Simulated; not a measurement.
# Ru_Ge in Ge₃N₄: formation energy and charge states

Ru on a Ge site (Ru_Ge) in Ge₃N₄ (P6₃/m), in a supercell of 56 atoms. The total energies were computed with PBEsol. Formation energies are given with chemical potentials of the pure elements. For Ge that is the Ge-rich limit. Other conditions shift all charge states alike, by an amount that depends on the compounds of Ru too. Each straight piece belongs to one charge state, whose charge is the slope; dots mark the transition levels.

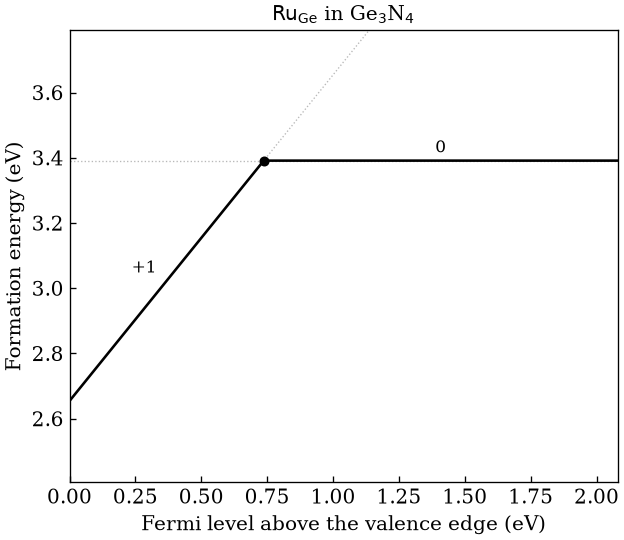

## Exercises

1. Which charge state is the lowest with the Fermi level 0.8 eV above the valence edge, and what does the defect cost there?
2. Where is the level ε(+1/0)?
3. Does it act as a donor or an acceptor when the Fermi level is in the middle of the gap?

## Answers

1. 0, at 3.39 eV.
2. 0.74 eV above the valence edge, which is 1.34 eV below the conduction edge.
3. Neither: it is neutral there.

Charge states from +1 to −1 were run. In charge state −1 carriers would sit in a band of the host, so it is left out. The corrections for finite cell size reach 0.32 eV. PBEsol gives a gap of 2.08 eV, probably less than the measured one, and it can misplace deep levels by several tenths of an eV. Ru is taken from the pure element. If one of its compounds is more stable under these conditions, the defect costs more, by the same amount in every charge state. Whether Ge₃N₄ takes this structure at room conditions isn't tested here.

Measured cost of this study's runs, whether or not they are used above, all on 4 threads of Intel Xeon Platinum 8259CL at 2.50GHz (Skylake/Cascade Lake), shared host:

| run | level | formula | atoms | charge | k-mesh | cutoff | runs | wall time |
| --- | --- | --- | --- | --- | --- | --- | --- | --- |
| relaxation of atoms | PBEsol, spin-polarised | Ge23RuN32 | 56 | -1 | 1×1×1 | 420 eV | 3 | 2.2 to 7 min each |
| relaxation of atoms | PBEsol | Ge23RuN32 | 56 | 0 | 1×1×1 | 420 eV | 1 | 1.7 min |
| relaxation of atoms | PBEsol, spin-polarised | Ge23RuN32 | 56 | 0 | 1×1×1 | 420 eV | 2 | 4 to 5.1 min each |
| relaxation of atoms | PBEsol, spin-polarised | Ge23RuN32 | 56 | +1 | 1×1×1 | 420 eV | 2 | 3.8 to 4 min each |
| relaxation of atoms | PBEsol | Ge3N4 | 28 | 0 | 1×1×2 | 420 eV | 1 | 12 s |
| SCF and bands | PBEsol | Ge3N4 | 14 | 0 | 4×4×9 | 420 eV | 2 | 88 to 98 s each |
| SCF and fields at the nuclei, from a saved state | PBEsol, spin-polarised | Ge23RuN32 | 56 | -1 | 2×2×2 | 420 eV | 3 | 2.4 to 3.1 min each |
| SCF, from a saved state | PBEsol | Ge23RuN32 | 56 | 0 | 2×2×2 | 420 eV | 6 | 75 to 93 s each |
| SCF and fields at the nuclei, from a saved state | PBEsol, spin-polarised | Ge23RuN32 | 56 | 0 | 2×2×2 | 420 eV | 2 | 2.7 to 2.8 min each |
| SCF and fields at the nuclei, from a saved state | PBEsol, spin-polarised | Ge23RuN32 | 56 | +1 | 2×2×2 | 420 eV | 2 | 2.3 to 2.7 min each |
| SCF | PBEsol | Ge3N4 | 28 | 0 | 2×2×4 | 420 eV | 1 | 19 s |
| place-levels (post-processing) | PBEsol | Ge23RuN32 | 56 | 0 | – | – | 1 | 1.4 s |

Each time is that of one step. Some steps read the files of earlier runs, which need not all be listed here.
